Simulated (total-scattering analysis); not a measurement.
# Structure factor of liquid NaF

Liquid NaF at 1400 K, in a periodic box of 600 atoms; classical molecular dynamics, Lennard-Jones and Coulomb ion parameters for SPC/E (Joung and Cheatham, J. Phys. Chem. B 112, 9020 (2008)), full charges. The density is 1.63 g/cm³. All curves are averages over 8.4 ps. How it was made: 600 atoms placed at random at 1.94 g/cm³, melted at 1800 K for 8 ps, cooled at 100 K/ps. Whether it lies above its melting point isn't tested.

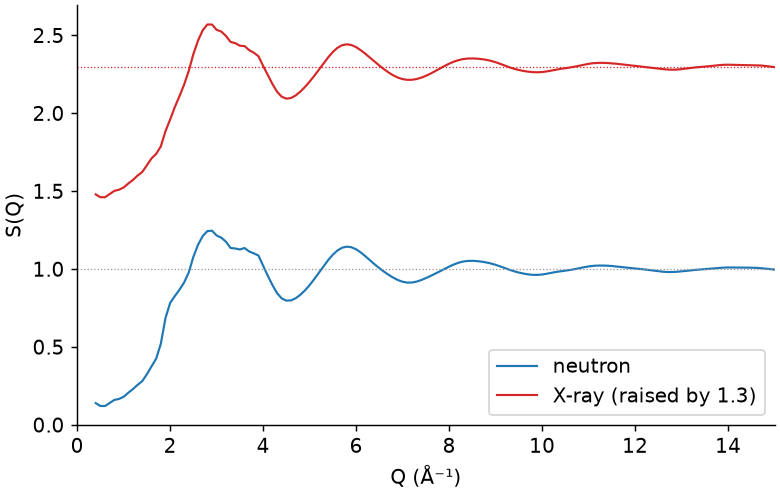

The X-ray curve is highest at Q = 2.85 Å⁻¹ (S ≈ 1.3), the neutron curve at 2.86 Å⁻¹ (S ≈ 1.3). The two differ because they weigh the pairs of atoms differently: Na–Na counts for 30 % with X-rays (at Q = 0, by the numbers of electrons) and 15 % with neutrons, F–F for 20 % and 37 %. A peak at 2.85 Å⁻¹, the first clear one of the X-ray curve, means a repeat length of 2π/2.85 = 2.20 Å. Beyond 6 Å⁻¹ the maxima of the X-ray curve follow one another every 2.76 Å⁻¹ or so. Such a ripple comes from one sharp distance of about 2π/2.76 = 2.3 Å: the nearest Na–F pairs, 2.35 Å apart.

| pair | share for X-rays at Q = 0 (%) | share for neutrons (%) |
| --- | --- | --- |
| Na–F | 49.5 | 47.6 |
| F–F | 20.2 | 37.1 |
| Na–Na | 30.2 | 15.3 |

Values given without a source come from calculations.

Cost of the run (LAMMPS, dynamics of 29102 steps in all, NaF, 600 atoms): 39 s of wall time on 1 thread of AMD EPYC 9R45 (Zen 5), shared host.
